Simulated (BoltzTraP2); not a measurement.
# Rb₃Sb: Seebeck coefficient across the gap

Rb₃Sb in the cubic space group Fm3̄m, a = 8.747 Å. Bands from the unnamed code with PBEsol, interpolated and summed by BoltzTraP2 with a constant relaxation time.

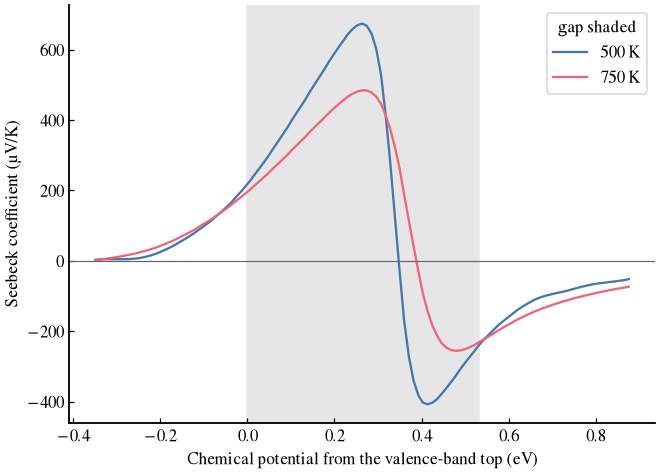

At 500 K S reaches 674 µV/K on the hole side of the gap and −408 µV/K on the electron side. It passes through zero at 0.35 eV, where the parts of holes and electrons cancel. The rule of Goldsmid and Sharp, E_g ≈ 2e|S|T at the largest |S|, gives 0.67 eV; the gap of these bands is 0.53 eV. The rule is rough where one side conducts better than the other, as here. PBEsol tends to make gaps too small, and the peaks with them. The bands have no spin–orbit coupling, which in a crystal with Sb shifts and splits the band edges somewhat. The structure is taken as given: this run doesn't tell whether it is the form that the compound takes at room conditions.

Unless a measurement is named, the values are calculated.

Measured cost of this study's runs, whether or not they are used above (PBEsol, Rb3Sb, 4 atoms), all on 2 threads of Arm Neoverse V2, shared host:

| program | run | k-mesh | cutoff | dense mesh | wall time |
| --- | --- | --- | --- | --- | --- |
| unnamed code | cell relaxation | 8×8×8 | 420 eV | – | 11 s |
| unnamed code | SCF, dense-mesh levels and bands, from a saved state | 8×8×8 | 420 eV | 12×12×12 | 9.7 s |
| BoltzTraP2 | BoltzTraP2 interpolation and integration | – | – | 12×12×12 | 3.1 s |
